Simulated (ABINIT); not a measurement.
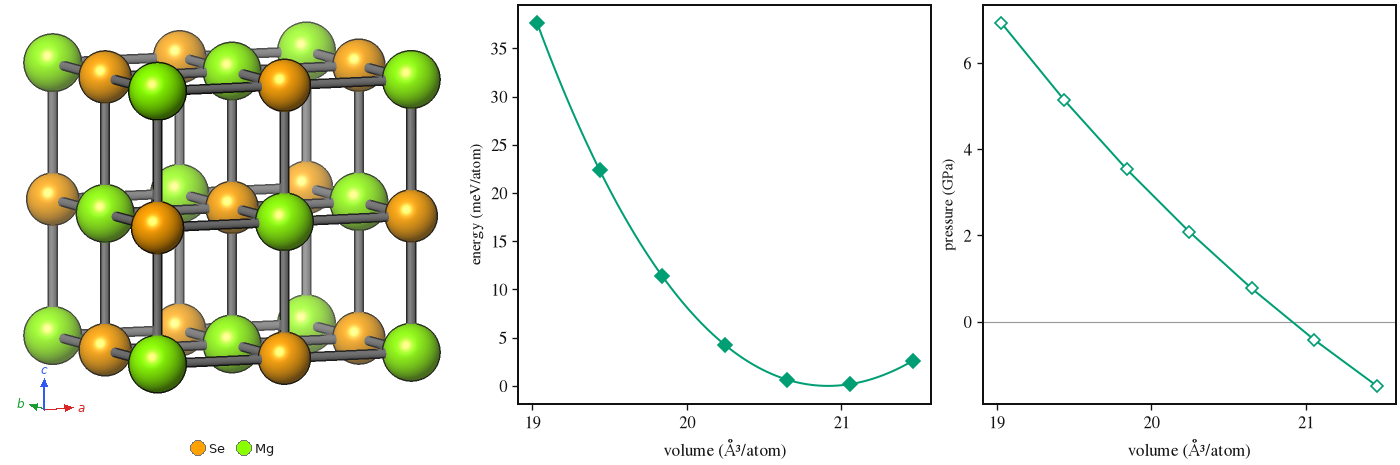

The figure shows the energy and pressure against volume for MgSe, space group Fm-3m (No. 225). The conventional cell is drawn beside the plot.

Cell as given: a = 3.854 Å, b = 3.854 Å, c = 3.854 Å, α = 60.00°, β = 60.00°, γ = 60.00°; 2 atoms.

Computed with ABINIT 10.8.3: plane-wave DFT, no spin polarisation; energies at scaled volumes of the given cell, shape and fractions fixed, counted from the fit's minimum, third-order Birch-Murnaghan fit. Level: PBE.

```json
{"setting": "k mesh", "value": "8×8×8"}
{"setting": "occupations", "value": "Fermi–Dirac"}
{"setting": "smearing width", "value": "0.05 eV"}
{"setting": "potentials", "value": "PseudoDojo NC SR PBE v0.5 standard"}
{"setting": "wave cutoff", "value": "1170 eV"}
```

How stiff is the solid, and where is its volume at rest?

A third-order Birch–Murnaghan fit gives V0 = 20.91 Å³/atom, B0 = 60.6 GPa and B′ = 4.1.

What does the pressure do across the range?

It falls from 6.93 GPa at volume 19.03 Å³/atom to −1.49 GPa at 21.46 Å³/atom, and changes sign near 20.91 Å³/atom.

Note: pressures at fixed basis lie under the slope of the energies.

The computed values:

```csv
volume (Å³/atom),energy (meV/atom),pressure (GPa)
19.03,37.61,6.93
19.44,22.36,5.15
19.84,11.38,3.54
20.25,4.26,2.09
20.65,0.64,0.77
21.06,0.18,-0.42
21.46,2.59,-1.49
```

Timing: the PBE equation of state behind this (2 atoms in its input) took 4.9 min on one thread of Intel Xeon Platinum 8488C (Sapphire Rapids). The command was `abinit run.abi > log 2>&1`. The host was shared with other jobs.
